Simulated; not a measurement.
## Electronic structure of AlN in real space

Input

```
crystal:
  lattice:
    - [3.1522823424, 0.0, 0.0]
    - [-1.5761411712, 2.7299565884, 0.0]
    - [0.0, 0.0, 4.2158624047]
  atoms:
    - { symbol: Al, position: [0.3333333333, 0.6666666667, 0.75] }
    - { symbol: Al, position: [0.6666666667, 0.3333333333, 0.25] }
    - { symbol: "N", position: [0.3333333333, 0.6666666667, 0.25] }
    - { symbol: "N", position: [0.6666666667, 0.3333333333, 0.75] }
basis:
  ecutwfc: 520.0
kpoints:
  mp_grid: { grid: [9, 9, 6] }
hamiltonian:
  xc: pbesol
scf:
  occupations: { method: gaussian, width: 0.05 }
output:
  forces: true
  stress: true
  eigenvalues: true
  write_density: true
  write_potential: true
  elf: true
  volumetric_format: npy
```

Launched as:

```sh
dft run input.yaml --threads 1 --pin off --max-ram 2048MiB --backend cpu --events-out ev --progress --plain --runs-dir out
```

Below, planes, directions and counts refer to the conventional cell (a = 3.15 Å, b = 3.15 Å, c = 4.22 Å, α = 90.00°, β = 90.00°, γ = 120.00°).

Space group P6₃/mmc; a structure from a database of computed crystals, not necessarily the ambient phase; computed pressure about 22 GPa in this cell.

Method: DFT PBEsol, scalar-relativistic, plane waves, PAW.

In a PAW calculation such maps are meaningful between the atoms, not at the nuclei.

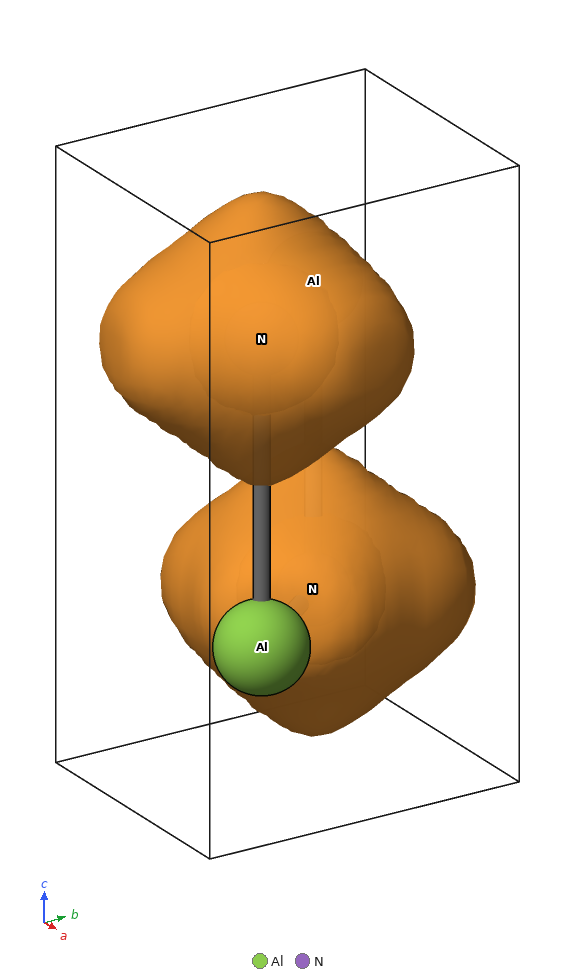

Figure 1. Isosurface of the ELF at 0.75 (orange), seen slightly off an axis. Only the valence region is drawn (cores and ρ < 0.01 e/Å³ removed). Sticks mark near contacts.

### Where are the electrons localised?

The surface consists of two regions on N in which the atom's valence shell and bonds are merged, counted in one cell of 4 atoms. Regions shared between cells count once.


Al–N (1.82 Å): the ELF peaks at about 0.90 in the valence shell of N, 0.7 Å from its nucleus, and is about 0.85 at the midpoint. Al–N (2.11 Å): the ELF peaks at about 0.85 in the valence shell of N, 0.8 Å from its nucleus, and is about 0.70 at the midpoint.

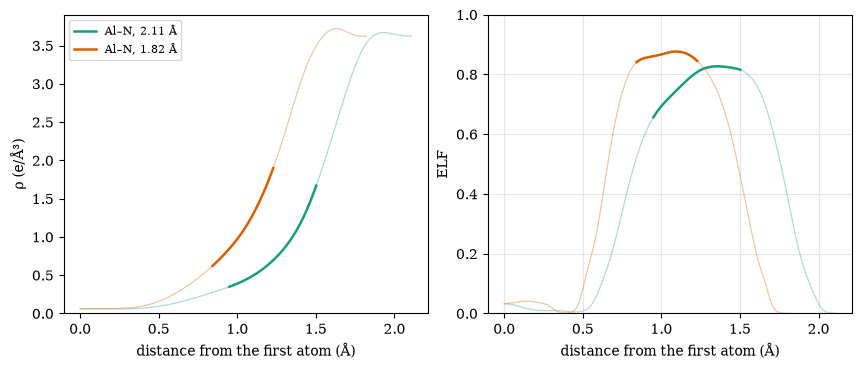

Figure 2. Valence electron density and ELF along straight lines between neighbouring atoms. Thin, pale parts lie inside the atomic spheres.

### Compare the contacts.

Al–N (2.11 Å): ρ at the midpoint is about 0.44 e/Å³; the ELF peaks at about 0.85 in the valence shell of N, 0.8 Å from its nucleus, and is about 0.70 at the midpoint.
Al–N (1.82 Å): ρ is about 0.76 e/Å³ halfway; the ELF peaks at about 0.90 in the valence shell of N, 0.7 Å from its nucleus, and is about 0.85 at the midpoint.

### Metal or insulator at this level of theory?

It is gapped, with a Kohn–Sham gap of 3.8 eV on the k-point mesh, an upper bound to the gap of this method.

Cost: the PBEsol single point behind this (4 atoms in its input) took 0.68 s of wall time on one thread of AMD EPYC 9R45 (Zen 5), with a peak memory of 0.38 GiB. The host was shared, and the program was a development build.
